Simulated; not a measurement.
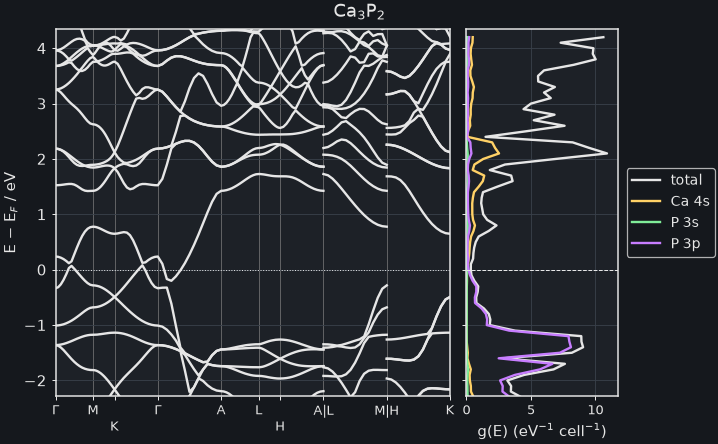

Band structure and density of states. Energies are counted from the Fermi level. The partial curves are projected on Löwdin-orthogonalised atomic shells; they sum to less than the total at higher energies, where shells without a projector contribute.

What lattice type does the k path imply?

Answer. A hexagonal (primitive) lattice: the path Γ–M–K–Γ–A–L–H–A|L–M|H–K runs through the special points of its Brillouin zone.

Calculation on Ca₃P₂, space group P6/mmm (No. 191), 5 atoms in the cell; a = 7.48 Å, b = 7.48 Å, c = 3.83 Å, α = 90.00°, β = 90.00°, γ = 120.00°.

DFT r2SCAN, scalar-relativistic, plane waves, PAW, no spin polarisation, 6×6×10 k mesh, 500 eV cutoff.

Does this material conduct, going by its bands?

Answer. A metal: bands cross the Fermi level along this path.

By band count a gap could open at this filling. What closes it?

Answer. The last band that the electron count would fill rises to 0.08 eV above the Fermi level between K and Γ, leaving holes there, and the next band dips to 0.20 eV below it between Γ and A, holding electrons: an overlap of 0.28 eV, small enough to call it a semimetal.

Which levels at A lie nearest to the Fermi level?

Answer. At A the nearest levels lie 1.44 eV below and 1.43 eV above the Fermi level.

The structure is an invented one, so it need not be a known or stable phase.

Time and hardware: the r2SCAN single point behind this (5 atoms in its input) needed 95 s (wall time) on one thread of Arm Neoverse V2, with a peak memory of 1.1 GiB. Command: `dft run input.yaml --threads 1 --pin off --max-ram 2560MiB --backend cpu --events-out ev --progress --plain --runs-dir out`. The host was shared, and the program was a development build.
